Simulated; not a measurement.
**Geometry relaxation, with input and output: BiTe (part 1 of 3)**

System: BiTe (interface cell, 12 atoms in the cell).
Method: DFT PBEsol, scalar-relativistic, plane waves, PAW, no spin polarisation.

The structure derives from an entry of the Crystallography Open Database. It belongs to a series of runs on one base structure; here: antiphase boundary on (1 1 1), species swapped. Figures and captions count atoms from 1; the log counts them from 0 in places.

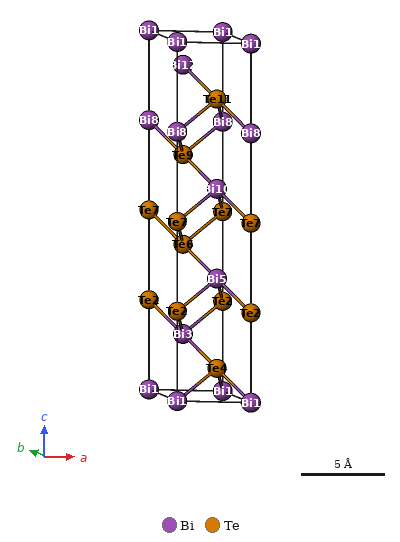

*The input geometry (ball-and-stick view of the cell of the calculation, seen slightly off an axis; atoms are numbered from 1 in the order of the input).*

**The input**
```yaml
crystal:
  lattice:
    - [4.5214583074, 0.0, 0.0]
    - [-2.2607291537, 3.9156977564, 0.0]
    - [0.0, 0.0, 22.1505314928]
  atoms:
    - { symbol: Bi, position: [0.0, 0.0, 0.0] }
    - { symbol: Te, position: [0.0, 0.0, 0.25] }
    - { symbol: Bi, position: [0.3333333333, 0.6666666667, 0.1666666667] }
    - { symbol: Te, position: [0.6666666667, 0.3333333333, 0.0833333333] }
    - { symbol: Bi, position: [0.6666666667, 0.3333333333, 0.3333333333] }
    - { symbol: Te, position: [0.3333333333, 0.6666666667, 0.4166666667] }
    - { symbol: Te, position: [0.0, 1.0, 0.5] }
    - { symbol: Bi, position: [0.0, 0.0, 0.75] }
    - { symbol: Te, position: [0.3333333333, 0.6666666667, 0.6666666667] }
    - { symbol: Bi, position: [0.6666666667, 0.3333333333, 0.5833333333] }
    - { symbol: Te, position: [0.6666666667, 0.3333333333, 0.8333333333] }
    - { symbol: Bi, position: [0.3333333333, 0.6666666667, 0.9166666667] }
basis:
  ecutwfc: 420
kpoints:
  mp_grid: { grid: [12, 12, 2] }
hamiltonian:
  xc: pbesol
scf:
  occupations: { method: gaussian, width: 0.1 }
output:
  forces: true
  stress: true
  eigenvalues: true
  populations: true
  write_density: true
  write_potential: true
  elf: true
  volumetric_format: npy
relax:
  adjacent_minimum: "off"
  f_tol: 0.02
  max_steps: 45
  cell: { fix: [a, b, alpha, beta, gamma], stress_tol: 0.1 }
```

Run on 2 threads of AMD EPYC (Zen 3), 189 GiB of memory available, shared host.

Command:
```bash
dft run input.yaml --threads 2 --pin off --max-ram 5120MiB --backend cpu --events-out ev --progress --plain --runs-dir out
```

**The program's output**
```
Engine: dft, x86_64-unknown-linux-gnu
Pseudopotentials: kind: paw
Pseudopotential: Bi, paw, valence charge 15, recommended cutoff 420 eV (normal), Bi.paw
Pseudopotential: Te, paw, valence charge 16, recommended cutoff 420 eV (normal), Te.paw
Functional definition: PBEsol
  exchange = pbesol_x
  correlation = pbesol_c
Crystal: 12 atoms, lattice volume = 392.168 Å³
Basis set: ecut = 420 eV, 7629 PW (Γ), exchange–correlation on 64×64×300 points (8 copies of the dense FFT grid, shifted against one another)
Bands: 112, of which v1, the nominal top of the filled ones, is band 93 counted from 1 (92 counted from 0)
Symmetry: 12 space group operations
Space group: P-3m1 (ITA 164), of the structure as read, at distance tolerance 7.3e-5 Å
k-points: 38 of 288
Non-local potential: Bi, projectors of the file, l = 0: 2, l = 1: 2, l = 2: 2, l = 3: 2
Non-local potential: Te, projectors of the file, l = 0: 2, l = 1: 2, l = 2: 2, l = 3: 2
PAW form: soft (Blöchl's): semilocal exchange-correlation on the pseudo side does not see the compensation charge
PAW frozen core: Bi, regenerated for the run's functional, and the local potential with it (the file was generated under x = pbe(κ = 0.804, μ = 0.2195149727645171), c = pbe(β = 0.06672455060314922))
PAW frozen core: Te, regenerated for the run's functional, and the local potential with it (the file was generated under x = pbe(κ = 0.804, μ = 0.2195149727645171), c = pbe(β = 0.06672455060314922))
PAW one-centre angular grid: Bi, 590 points (default); XC on 64 Gauss nodes
PAW one-centre angular grid: Te, 590 points (default); XC on 64 Gauss nodes
Initial density: superposition of atomic densities (neutral atoms: chi_scale 0, normalization atom), corrected by the library's trained network
Initial wavefunctions: pseudopotential atomic-orbital guess
Functional: x = pbesol(κ = 0.804, μ = 0.12345679012345678), c = pbesol(β = 0.046)
SCF iter   1: F=—  HF=-114862.472819 eV  |F-HF|=—  |Δ(HF+E_count)|=         —  Δρ=2.42e-3  dr2=6.22e-1  ethr=1.77e-3  ⟨swp⟩=7.4  Hψ=17512  notcnv=0  defer=24
preconditioner: auto → Kerker (q_TF=auto, 2.409 Å⁻¹)  [metal: Δε(μ)=0.051 eV  Ē_g=8.427 eV  σ=0.100 eV  W_gap=0.27  n_scr=94 (ndim 8)  ℏωp=15.2 eV  f_vac=0.009  D(μ)=2.82/eV (n_scr^D=8)]
SCF iter   2: F=—  HF=-114862.451494 eV  |F-HF|=—  |Δ(HF+E_count)|=   2.13e-2  Δρ=1.53e-3  dr2=3.18e-1  ethr=3.34e-4  ⟨swp⟩=1.0  Hψ=4902  notcnv=0  defer=31
SCF iter   3: F=—  HF=-114862.440504 eV  |F-HF|=—  |Δ(HF+E_count)|=   1.10e-2  Δρ=6.99e-4  dr2=3.02e-2  ethr=1.71e-4  ⟨swp⟩=1.4  Hψ=3821  notcnv=0  defer=31
SCF iter   4: F=—  HF=-114862.439126 eV  |F-HF|=—  |Δ(HF+E_count)|=   1.38e-3  Δρ=2.49e-4  dr2=7.08e-3  ethr=1.62e-5  ⟨swp⟩=1.2  Hψ=3810  notcnv=0  defer=31
SCF iter   5: F=—  HF=-114862.438788 eV  |F-HF|=—  |Δ(HF+E_count)|=   3.38e-4  Δρ=1.37e-4  dr2=7.14e-4  ethr=3.81e-6  ⟨swp⟩=1.4  Hψ=3824  notcnv=0  defer=31
SCF iter   6: F=—  HF=-114862.438750 eV  |F-HF|=—  |Δ(HF+E_count)|=   3.81e-5  Δρ=5.06e-5  dr2=6.49e-5  ethr=3.84e-7  ⟨swp⟩=2.0  Hψ=4202  notcnv=0  defer=31
SCF iter   7: F=—  HF=-114862.438925 eV  |F-HF|=—  |Δ(HF+E_count)|=   1.75e-4  Δρ=1.65e-5  dr2=4.40e-6  ethr=3.49e-8  ⟨swp⟩=2.0  Hψ=6163  notcnv=0  defer=35
SCF iter   8: F=—  HF=-114862.438925 eV  |F-HF|=—  |Δ(HF+E_count)|=   1.71e-7  Δρ=6.65e-6  dr2=5.42e-7  ethr=2.37e-9  ⟨swp⟩=2.0  Hψ=5273  notcnv=0  defer=35
SCF iter   9: F=—  HF=-114862.438925 eV  |F-HF|=—  |Δ(HF+E_count)|=   5.71e-8  Δρ=2.19e-6  dr2=1.28e-7  ethr=5.38e-11  ⟨swp⟩=16.8  Hψ=37238  notcnv=0
SCF iter  10: F=-114862.438925 eV  HF=-114862.438925 eV  |F-HF|=1.97e-8  |Δ(HF+E_count)|=   3.48e-9  Δρ=9.29e-7  dr2=2.36e-8  ethr=5.38e-11  ⟨swp⟩=8.6  Hψ=25460  notcnv=0
SCF 1 converged in 10 iterations: F = -114862.438925 eV  dr2 = 2.36e-8
  greatest PAW one-centre occupation: 0.998 electrons in one spin orbital (limit 2), on the Te atom at site 6 (counted from 0), in its partial waves of l = 2
relax step   1: F+E_penalty+E_count = -114862.43892528 eV  Δ(F+E_penalty+E_count) = +0.000e0 eV  max|allowed force component| = 1.217e0 eV/Å  Δτ_max = 0.0000 Å  P = +0.047 GPa  Ω = 392.168 Å³  fix = [a, b, alpha, beta, gamma]  reactions: a -0.413, b -0.413 GPa  (10 SCF iters, dr2 threshold 1.00e-7 eV, accepted)
Crystal: 12 atoms, lattice volume = 398.195 Å³
Basis set: ecut = 420 eV, 7773 PW (Γ), exchange–correlation on 64×64×300 points (8 copies of the dense FFT grid, shifted against one another)
Initial density: handed on by an earlier stage of this run
Initial wavefunctions: those handed on with the density
iter 1 solved again at ethr=1.81e-4 eV; its pass at ethr=3.10e-3 eV (dr2=3.36e-1 eV) is discarded
SCF iter   1: F=—  HF=-114863.145498 eV  |F-HF|=—  |Δ(HF+E_count)|=         —  Δρ=5.24e-3  dr2=3.36e-1  ethr=1.81e-4  ⟨swp⟩=1.4  Hψ=22478  notcnv=0
preconditioner: auto → Kerker (q_TF=auto, 2.403 Å⁻¹)  [metal: Δε(μ)=0.086 eV  Ē_g=8.479 eV  σ=0.100 eV  W_gap=0.42  n_scr=94 (ndim 8)  ℏωp=15.1 eV  f_vac=0.008  D(μ)=0.36/eV (n_scr^D=2)]
SCF iter   2: F=—  HF=-114863.108635 eV  |F-HF|=—  |Δ(HF+E_count)|=   3.69e-2  Δρ=3.12e-3  dr2=1.65e-1  ethr=1.81e-4  ⟨swp⟩=1.0  Hψ=4256  notcnv=0
SCF iter   3: F=—  HF=-114863.083742 eV  |F-HF|=—  |Δ(HF+E_count)|=   2.49e-2  Δρ=7.32e-4  dr2=2.63e-2  ethr=8.89e-5  ⟨swp⟩=1.8  Hψ=4409  notcnv=0
SCF iter   4: F=—  HF=-114863.081791 eV  |F-HF|=—  |Δ(HF+E_count)|=   1.95e-3  Δρ=3.88e-4  dr2=5.85e-3  ethr=1.41e-5  ⟨swp⟩=1.2  Hψ=4291  notcnv=0
SCF iter   5: F=—  HF=-114863.081391 eV  |F-HF|=—  |Δ(HF+E_count)|=   3.99e-4  Δρ=1.45e-4  dr2=5.79e-4  ethr=3.14e-6  ⟨swp⟩=1.8  Hψ=4591  notcnv=0
SCF iter   6: F=—  HF=-114863.081601 eV  |F-HF|=—  |Δ(HF+E_count)|=   2.10e-4  Δρ=5.21e-5  dr2=1.14e-4  ethr=3.12e-7  ⟨swp⟩=2.0  Hψ=4876  notcnv=0
SCF iter   7: F=—  HF=-114863.081601 eV  |F-HF|=—  |Δ(HF+E_count)|=   2.30e-7  Δρ=2.32e-5  dr2=2.63e-5  ethr=6.13e-8  ⟨swp⟩=1.9  Hψ=4477  notcnv=0
SCF iter   8: F=—  HF=-114863.081600 eV  |F-HF|=—  |Δ(HF+E_count)|=   1.26e-6  Δρ=1.12e-5  dr2=8.59e-6  ethr=1.41e-8  ⟨swp⟩=2.2  Hψ=5743  notcnv=0
SCF iter   9: F=-114863.081598 eV  HF=-114863.081599 eV  |F-HF|=9.32e-7  |Δ(HF+E_count)|=   2.87e-7  Δρ=5.08e-6  dr2=1.12e-6  ethr=6.45e-10  ⟨swp⟩=11.5  Hψ=34080  notcnv=0
SCF 2 converged in 9 iterations: F = -114863.081598 eV  dr2 = 1.12e-6
relax step   2: F+E_penalty+E_count = -114863.08159837 eV  Δ(F+E_penalty+E_count) = -6.427e-1 eV  max|allowed force component| = 6.330e-1 eV/Å  Δτ_max = 0.1935 Å  P = +0.495 GPa  Ω = 398.195 Å³  energy of the carried Pulay correction = -1.065e-3 eV  fix = [a, b, alpha, beta, gamma]  reactions: a -0.193, b -0.193 GPa  (9 SCF iters, dr2 threshold 1.20e-6 eV, accepted)
Crystal: 12 atoms, lattice volume = 409.866 Å³
Basis set: ecut = 420 eV, 7991 PW (Γ), exchange–correlation on 64×64×300 points (8 copies of the dense FFT grid, shifted against one another)
iter 1 solved again at ethr=1.16e-4 eV; its pass at ethr=3.10e-3 eV (dr2=2.16e-1 eV) is discarded
SCF iter   1: F=—  HF=-114863.248577 eV  |F-HF|=—  |Δ(HF+E_count)|=         —  Δρ=2.51e-3  dr2=2.21e-1  ethr=1.16e-4  ⟨swp⟩=1.6  Hψ=23240  notcnv=0
preconditioner: auto → LDOS  [metal: Δε(μ)=0.076 eV  Ē_g=8.351 eV  σ=0.100 eV  W_gap=0.41  n_scr=94 (ndim 8)  ℏωp=14.9 eV  f_vac=0.013  D(μ)=0.41/eV (n_scr^D=2)  β→1.0]
SCF iter   2: F=—  HF=-114863.855131 eV  |F-HF|=—  |Δ(HF+E_count)|=   6.07e-1  Δρ=1.00e-2  dr2=1.00e1  ethr=1.16e-4  ⟨swp⟩=3.5  Hψ=11422  notcnv=0  defer=288  recentre
SCF iter   3: F=—  HF=-114863.240013 eV  |F-HF|=—  |Δ(HF+E_count)|=   6.15e-1  Δρ=1.79e-3  dr2=1.80e-1  ethr=1.16e-4  ⟨swp⟩=3.2  Hψ=8849  notcnv=0  defer=455
SCF iter   4: F=—  HF=-114863.233798 eV  |F-HF|=—  |Δ(HF+E_count)|=   6.21e-3  Δρ=9.70e-4  dr2=3.91e-2  ethr=9.66e-5  ⟨swp⟩=1.3  Hψ=4481  notcnv=0  defer=455
SCF iter   5: F=—  HF=-114863.231527 eV  |F-HF|=—  |Δ(HF+E_count)|=   2.27e-3  Δρ=3.28e-4  dr2=1.40e-3  ethr=2.10e-5  ⟨swp⟩=2.0  Hψ=4198  notcnv=0  defer=455
SCF iter   6: F=—  HF=-114863.231499 eV  |F-HF|=—  |Δ(HF+E_count)|=   2.77e-5  Δρ=1.40e-4  dr2=6.77e-5  ethr=7.53e-7  ⟨swp⟩=2.0  Hψ=4421  notcnv=0  defer=455
SCF iter   7: F=—  HF=-114863.231688 eV  |F-HF|=—  |Δ(HF+E_count)|=   1.89e-4  Δρ=7.69e-5  dr2=1.60e-5  ethr=3.64e-8  ⟨swp⟩=2.0  Hψ=5013  notcnv=0  defer=455
SCF iter   8: F=-114863.231690 eV  HF=-114863.231690 eV  |F-HF|=1.82e-7  |Δ(HF+E_count)|=   1.77e-6  Δρ=2.00e-5  dr2=7.75e-7  ethr=6.45e-10  ⟨swp⟩=16.7  Hψ=43039  notcnv=0
SCF 3 converged in 8 iterations: F = -114863.231690 eV  dr2 = 7.75e-7
  greatest PAW one-centre occupation: 0.998 electrons in one spin orbital (limit 2), on the Te atom at site 10 (counted from 0), in its partial waves of l = 2
relax step   3: F+E_penalty+E_count = -114863.23169018 eV  Δ(F+E_penalty+E_count) = -1.501e-1 eV  max|allowed force component| = 1.341e-1 eV/Å  Δτ_max = 0.1376 Å  P = -0.926 GPa  Ω = 409.866 Å³  energy of the carried Pulay correction = -3.082e-3 eV  fix = [a, b, alpha, beta, gamma]  reactions: a -1.446, b -1.446 GPa  (8 SCF iters, dr2 threshold 1.20e-6 eV, accepted)
Crystal: 12 atoms, lattice volume = 411.917 Å³
Basis set: ecut = 420 eV, 8015 PW (Γ), exchange–correlation on 64×64×300 points (8 copies of the dense FFT grid, shifted against one another)
iter 1 solved again at ethr=1.92e-6 eV; its pass at ethr=3.10e-3 eV (dr2=3.57e-3 eV) is discarded
SCF iter   1: F=—  HF=-114863.238249 eV  |F-HF|=—  |Δ(HF+E_count)|=         —  Δρ=5.50e-4  dr2=3.28e-3  ethr=1.92e-6  ⟨swp⟩=3.0  Hψ=21427  notcnv=0
preconditioner: auto → LDOS  [metal: Δε(μ)=0.060 eV  Ē_g=8.340 eV  σ=0.100 eV  W_gap=0.31  n_scr=94 (ndim 8)  ℏωp=14.9 eV  f_vac=0.012  D(μ)=0.41/eV (n_scr^D=2)  β→1.0]
SCF iter   2: F=—  HF=-114863.241593 eV  |F-HF|=—  |Δ(HF+E_count)|=   3.34e-3  Δρ=6.33e-4  dr2=8.56e-2  ethr=1.76e-6  ⟨swp⟩=2.0  Hψ=6449  notcnv=0  recentre
SCF iter   3: F=—  HF=-114863.238244 eV  |F-HF|=—  |Δ(HF+E_count)|=   3.35e-3  Δρ=3.96e-4  dr2=8.74e-3  ethr=1.76e-6  ⟨swp⟩=2.1  Hψ=6109  notcnv=0
SCF iter   4: F=—  HF=-114863.237912 eV  |F-HF|=—  |Δ(HF+E_count)|=   3.32e-4  Δρ=2.03e-4  dr2=2.42e-4  ethr=1.76e-6  ⟨swp⟩=1.0  Hψ=4307  notcnv=0
SCF iter   5: F=—  HF=-114863.238093 eV  |F-HF|=—  |Δ(HF+E_count)|=   1.82e-4  Δρ=7.02e-5  dr2=9.78e-5  ethr=1.30e-7  ⟨swp⟩=2.0  Hψ=4857  notcnv=0
SCF iter   6: F=—  HF=-114863.238087 eV  |F-HF|=—  |Δ(HF+E_count)|=   6.73e-6  Δρ=2.59e-5  dr2=1.62e-6  ethr=5.26e-8  ⟨swp⟩=1.2  Hψ=4291  notcnv=0
SCF iter   7: F=-114863.238087 eV  HF=-114863.238087 eV  |F-HF|=3.13e-7  |Δ(HF+E_count)|=   1.11e-7  Δρ=1.00e-5  dr2=5.52e-7  ethr=6.04e-10  ⟨swp⟩=12.6  Hψ=35400  notcnv=0
SCF 4 converged in 7 iterations: F = -114863.238087 eV  dr2 = 5.52e-7
relax step   4: F+E_penalty+E_count = -114863.23808654 eV  Δ(F+E_penalty+E_count) = -6.396e-3 eV  max|allowed force component| = 3.733e-2 eV/Å  Δτ_max = 0.0230 Å  P = -0.976 GPa  Ω = 411.917 Å³  energy of the carried Pulay correction = -3.430e-3 eV  fix = [a, b, alpha, beta, gamma]  reactions: a -1.474, b -1.474 GPa  (7 SCF iters, dr2 threshold 1.12e-6 eV, accepted)
Crystal: 12 atoms, lattice volume = 412.560 Å³
Basis set: ecut = 420 eV, 8051 PW (Γ), exchange–correlation on 64×64×300 points (8 copies of the dense FFT grid, shifted against one another)
iter 1 solved again at ethr=3.24e-7 eV; its pass at ethr=3.10e-3 eV (dr2=6.02e-4 eV) is discarded
SCF iter   1: F=—  HF=-114863.238280 eV  |F-HF|=—  |Δ(HF+E_count)|=         —  Δρ=2.82e-4  dr2=5.55e-4  ethr=3.24e-7  ⟨swp⟩=3.0  Hψ=19673  notcnv=0
preconditioner: auto → LDOS  [metal: Δε(μ)=0.060 eV  Ē_g=8.335 eV  σ=0.100 eV  W_gap=0.31  n_scr=94 (ndim 8)  ℏωp=14.9 eV  f_vac=0.012  D(μ)=0.38/eV (n_scr^D=2)  β→1.0]
SCF iter   2: F=—  HF=-114863.239120 eV  |F-HF|=—  |Δ(HF+E_count)|=   8.40e-4  Δρ=3.44e-4  dr2=1.62e-2  ethr=2.98e-7  ⟨swp⟩=2.0  Hψ=7795  notcnv=0  recentre
SCF iter   3: F=—  HF=-114863.238286 eV  |F-HF|=—  |Δ(HF+E_count)|=   8.34e-4  Δρ=1.77e-4  dr2=1.55e-3  ethr=2.98e-7  ⟨swp⟩=2.0  Hψ=7794  notcnv=0
SCF iter   4: F=—  HF=-114863.238233 eV  |F-HF|=—  |Δ(HF+E_count)|=   5.29e-5  Δρ=5.82e-5  dr2=1.95e-4  ethr=2.98e-7  ⟨swp⟩=1.1  Hψ=4259  notcnv=0
SCF iter   5: F=—  HF=-114863.238222 eV  |F-HF|=—  |Δ(HF+E_count)|=   1.12e-5  Δρ=3.04e-5  dr2=1.43e-5  ethr=1.05e-7  ⟨swp⟩=1.3  Hψ=4324  notcnv=0
SCF iter   6: F=—  HF=-114863.238413 eV  |F-HF|=—  |Δ(HF+E_count)|=   1.91e-4  Δρ=1.52e-5  dr2=7.34e-7  ethr=7.69e-9  ⟨swp⟩=1.6  Hψ=4462  notcnv=0
SCF iter   7: F=-114863.238413 eV  HF=-114863.238413 eV  |F-HF|=7.83e-9  |Δ(HF+E_count)|=   1.59e-8  Δρ=6.02e-6  dr2=8.29e-8  ethr=4.68e-11  ⟨swp⟩=9.3  Hψ=33927  notcnv=0
SCF 5 converged in 7 iterations: F = -114863.238413 eV  dr2 = 8.29e-8
```

The PBEsol cell relaxation behind this (12 atoms in its input) needed 11 min on 2 threads of AMD EPYC (Zen 3). The machine was shared, so the time is rough. The program was a development build.
